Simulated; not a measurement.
# CuF₂: constrained or rigid moments?

CuF₂ (space group P2₁/c, No. 14), with a = 3.320 Å, b = 4.540 Å, c = 5.343 Å and β = 121.4°. Both sets of couplings belong to the same antiferromagnetic state, computed with PBEsol+U (a plane-wave cutoff of 420 eV and 4 × 6 × 6 k-points for the magnetic cell of 12 atoms), with U = 6 eV on Cu d. One comes from small turns of the moments, whose directions were held while everything else could respond; the other from the magnetic force theorem: the moments turn rigidly by small angles and nothing else responds. Energies follow E = −Σ J(ij) e(i)·e(j) with each pair counted twice, so J > 0 favours parallel moments.

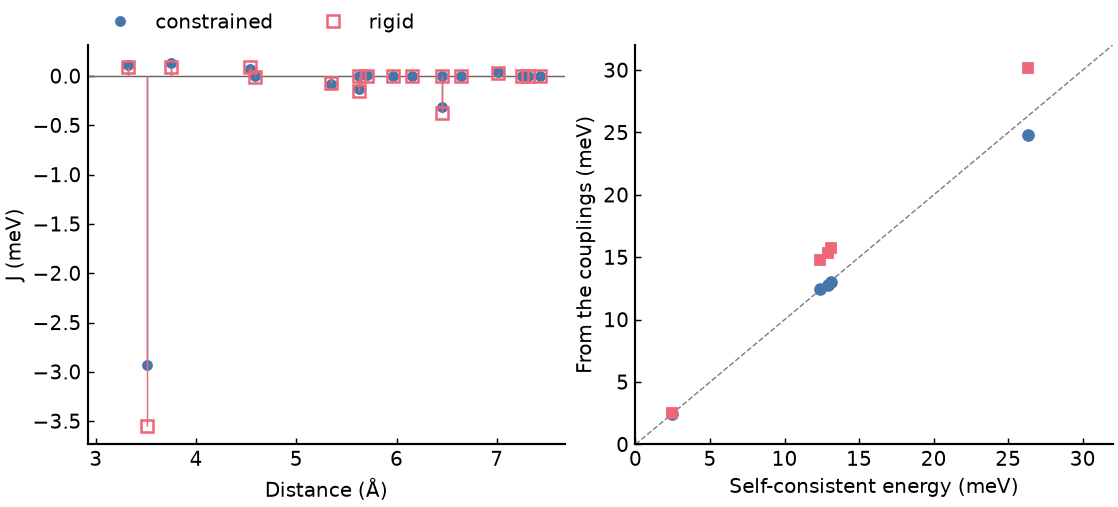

At 3.51 Å, where coupling is strongest, J is −2.94 meV with constrained and −3.55 meV with rigid moments. The second plot sets the energies of five other collinear orders, as the couplings predict them, against self-consistent runs (all per magnetic atom and from this state). The constrained set is off by 1.53 meV at most, the rigid one by 3.84 meV, and the constrained set is closer for every order. Rigid moments are the cheaper approximation; they can miss the size of a coupling and at times its sign. The measured Néel temperature is about 72 K (arXiv:1106.1349); whether that order has the same pattern isn't checked here.

Wall times of the underlying runs (PBEsol+U, spin-polarised, CuF2, cutoff 420 eV), all on 4 threads of Arm Neoverse V2, shared host:

| run | atoms | k-mesh | runs | wall time |
| --- | --- | --- | --- | --- |
| SCF | 6 | 8×6×6 | 2 | 13 to 46 s each |
| SCF | 12 | 8×3×6 | 2 | 20 to 33 s each |
| SCF | 12 | 4×5×5 | 1 | 24 s |
| SCF, exchange couplings and bands, from a saved state | 12 | 4×6×6 | 2 | 93 s to 19 min each |

Each time is that of one step. Some steps read the files of earlier runs, which need not all be listed here.
